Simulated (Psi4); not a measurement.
**B3LYP/aug-cc-pVDZ run of CH2ClF (chlorofluoromethane)**

What is the vertical electron affinity of CH2ClF (chlorofluoromethane) at B3LYP/aug-cc-pVDZ? 

The calculation is run with Psi4 1.11.

1 further run of the same task is left out (set aside as unsound or not needed).

**The experiment to reproduce.**

NIST CCCBDB quotes, for the gas: dipole moment 1.82 D.

The runs below are set against these values where they give the same quantity.

### Step 1. Starting point

The species is CH2ClF (5 atoms), meant as a singlet with charge 0. SMILES: `FCCl`. The shape is that of a PBE0-D4/def2-TZVP optimisation.

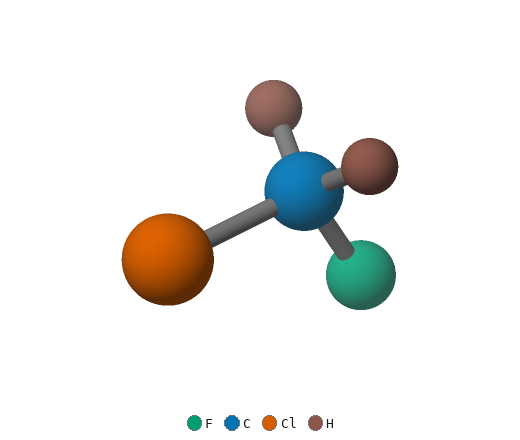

Viewed from a chosen angle; fluorine teal, carbon blue, chlorine orange, hydrogen brown.

### Step 2. The energy at B3LYP/aug-cc-pVDZ

Input file ch2clf.py:

```python
import psi4

psi4.set_memory('2200 MB')
psi4.set_num_threads(1)
psi4.set_output_file('output.dat', False)

molecule = psi4.geometry("""
0 1
F
C 1 1.354563
Cl 2 1.766415 1 110.48425
H 2 1.089325 1 109.25586 3 -118.39153
H 2 1.089323 4 112.30057 1 121.38929
symmetry c1
no_reorient
no_com
""")

psi4.set_options({
    'basis': 'aug-cc-pVDZ',
    'reference': 'rks',
    'puream': True,
    'e_convergence': 1e-09,
    'd_convergence': 1e-08,
    'scf_type': 'pk',
    'dft_radial_points': 99,
    'dft_spherical_points': 590,
})

e_tot, wfn = psi4.energy('b3lyp', return_wfn=True)
psi4.oeprop(wfn, 'WIBERG_LOWDIN_INDICES', 'QUADRUPOLE', 'MAYER_INDICES', title='B3LYP')
print('E =', round(e_tot, 9))
for k, v in sorted(psi4.core.scalar_variables().items()):
    print(f'{k:45s} {v:18.10f}')
```

Command:

```sh
$ python ch2clf.py
```

output.dat:

```text
[...]
  Running in c1 symmetry.
[...]
  Nuclear repulsion =  101.669878363896174
[...]
  Multiplicity = 1
[...]
  Nalpha       = 17
  Nbeta        = 17
[...]
    Number of basis functions: 91
[...]
   @RKS iter   1:  -599.29560394666305   -1.79180e-01   4.59359e-03 ADIIS/DIIS
[...]
   @RKS iter  11:  -599.38193532880689   -7.95808e-13   2.64185e-09 DIIS
[...]
    Orbital Energies [Eh]
    ---------------------
    Doubly Occupied:
       1A   -101.557626     2A    -24.732995     3A    -10.334498
       4A     -9.475896     5A     -7.238235     6A     -7.228850
       7A     -7.228228     8A     -1.248791     9A     -0.876738
      10A     -0.696656    11A     -0.544009    12A     -0.541514
      13A     -0.504785    14A     -0.398901    15A     -0.391066
      16A     -0.334437    17A     -0.317655
[...]
  @RKS Final Energy:  -599.38193532880689
   => Energetics <=
    Nuclear Repulsion Energy =            101.6698783638961743
    One-Electron Energy =               -1028.9911513474637559
    Two-Electron Energy =                 364.1301245518222345
    DFT Exchange-Correlation Energy =     -36.1907868970615070
    Empirical Dispersion Energy =           0.0000000000000000
    VV10 Nonlocal Energy =                  0.0000000000000000
    Total Energy =                       -599.3819353288068896
[...]
 Multipole Moments:
 ------------------------------------------------------------------------------------
     Multipole            Electronic (a.u.)      Nuclear  (a.u.)        Total (a.u.)
 ------------------------------------------------------------------------------------
 L = 1.  Multiply by 2.5417464519 to convert [e a0] to [Debye]
 Dipole X            :          0.0000051           -0.0000052           -0.0000002
 Dipole Y            :         -1.8504924            2.4451299            0.5946374
 Dipole Z            :         -0.9853024            1.3863250            0.4010225
 Magnitude           :                                                    0.7172257
 L = 2.  Multiply by 1.3450342976 to convert [e a0^2] to [Debye ang]
 Quadrupole XX       :        -23.3778775            5.8455137          -17.5323639
 Quadrupole XY       :          0.0000190           -0.0000163            0.0000027
[...]
```

Standard output:

```text
E = -599.381935329
CURRENT ENERGY                                   -599.3819353288
CURRENT REFERENCE ENERGY                         -599.3819353288
DD SOLVATION ENERGY                                 0.0000000000
DFT FUNCTIONAL TOTAL ENERGY                      -599.3819353288
DFT TOTAL ENERGY                                 -599.3819353288
DFT VV10 ENERGY                                     0.0000000000
DFT XC ENERGY                                     -36.1907868971
GRID ELECTRONS ALPHA                               16.9999999572
GRID ELECTRONS BETA                                16.9999999572
GRID ELECTRONS TOTAL                               33.9999999144
NUCLEAR REPULSION ENERGY                          101.6698783639
ONE-ELECTRON ENERGY                             -1028.9911513475
PCM POLARIZATION ENERGY                             0.0000000000
PE ENERGY                                           0.0000000000
SCF ITERATION ENERGY                             -599.3819353288
SCF ITERATIONS                                     11.0000000000
SCF TOTAL ENERGY                                 -599.3819353288
TWO-ELECTRON ENERGY                               364.1301245518
XC GRID RADIAL POINTS                              99.0000000000
XC GRID SPHERICAL POINTS                          590.0000000000
XC GRID TOTAL POINTS                           282716.0000000000
```

Run time: 9 s. Hardware: 1 thread of Intel Xeon 6975P-C (Granite Rapids), shared host; peak memory 1.2 GiB.

### Step 3. The doublet anion

Input file job.inp:

```
memory 2200 mb

molecule geom {
  -1 2
  F     -0.970450     0.560520     0.766500
  C      0.083560     0.089320     0.058070
  Cl    -0.422970    -1.232890    -0.998060
  H      0.832130    -0.302600     0.745580
  H      0.477720     0.885670    -0.572080
  symmetry c1
}

set {
  reference uks
  puream true
  e_convergence 1e-09
  d_convergence 1e-08
  scf_type pk
  dft_radial_points 99
  dft_spherical_points 590
  maxiter 100
}

e_tot, wfn = energy("b3lyp/aug-cc-pVDZ", return_wfn=True)
print_variables()
```

Command:

```sh
$ psi4 -i job.inp -o job.out -n 1
```

job.out:

```text
[...]
  Running in c1 symmetry.
[...]
  Nuclear repulsion =  101.669889195457586
[...]
  Multiplicity = 2
[...]
  Nalpha       = 18
  Nbeta        = 17
[...]
    Number of basis functions: 91
[...]
   @UKS iter   1:  -599.02859976332627    8.78246e-02   7.32843e-03 DIIS/ADIIS
[...]
   @UKS iter  14:  -599.36210866478928   -1.62572e-11   7.42175e-09 DIIS
[...]
   @S^2 Observed:                7.500605554E-01
[...]
    Orbital Energies [Eh]
    ---------------------
    Alpha Occupied:
       1A   -101.421725     2A    -24.593229     3A    -10.182592
       4A     -9.339996     5A     -7.101966     6A     -7.093198
       7A     -7.092574     8A     -1.108595     9A     -0.738570
      10A     -0.552675    11A     -0.401141    12A     -0.395496
      13A     -0.366283    14A     -0.256872    15A     -0.251423
      16A     -0.200359    17A     -0.180333    18A      0.060959
    Alpha Virtual:
      19A      0.098447    20A      0.116573    21A      0.138965
      22A      0.158818    23A      0.193538    24A      0.196824
      25A      0.202013    26A      0.205571    27A      0.223114
[...]
  @UKS Final Energy:  -599.36210866478928
   => Energetics <=
    Nuclear Repulsion Energy =            101.6698891954575856
    One-Electron Energy =               -1033.7144627571785804
    Two-Electron Energy =                 368.9510190008045925
    DFT Exchange-Correlation Energy =     -36.2685541038729511
    Empirical Dispersion Energy =           0.0000000000000000
    VV10 Nonlocal Energy =                  0.0000000000000000
    Total Energy =                       -599.3621086647892753
[...]
 Multipole Moments:
 ------------------------------------------------------------------------------------
     Multipole            Electronic (a.u.)      Nuclear  (a.u.)        Total (a.u.)
 ------------------------------------------------------------------------------------
 L = 1.  Multiply by 2.5417464519 to convert [e a0] to [Debye]
 Dipole X            :         -5.1162816            2.5379658           -2.5783158
 Dipole Y            :         -2.8855053            1.1537883           -1.7317170
 Dipole Z            :         -1.2260251            0.3578521           -0.8681729
 Magnitude           :                                                    3.2249466
[...]
```

It took 16 s on 1 thread of Intel Xeon 6975P-C (Granite Rapids), shared host; peak memory 1.2 GiB.

### Step 4. What came out

At B3LYP/aug-cc-pVDZ:

| quantity | value |
| --- | --- |
| singlet CH2ClF: total energy | -599.38194 Eh |
| singlet CH2ClF: dipole moment | 1.82 D |
| singlet CH2ClF: HOMO energy | -8.64 eV |
| singlet CH2ClF: LUMO energy | -0.42 eV |
| singlet CH2ClF: HOMO–LUMO gap | 8.23 eV |
| doublet anion: total energy | -599.36211 Eh |
| doublet anion: HOMO energy (highest over α and β) | 1.66 eV |
| doublet anion: LUMO energy (lowest over α and β) | 2.68 eV |
| doublet anion: ⟨S²⟩ | 0.750 |
| vertical electron affinity (to the doublet anion) | -0.540 eV |

In words: The anion lies 0.54 eV (52.1 kJ/mol) above the neutral: the electron isn't bound at this level, and such a value depends on the basis. At B3LYP/aug-cc-pVDZ: The measured dipole moment is 1.82 D (NIST CCCBDB); the computed value is within 0.01 D. The HOMO (doublet anion) lies at positive energy, 1.66 eV; only total energies tell whether the electron is bound.
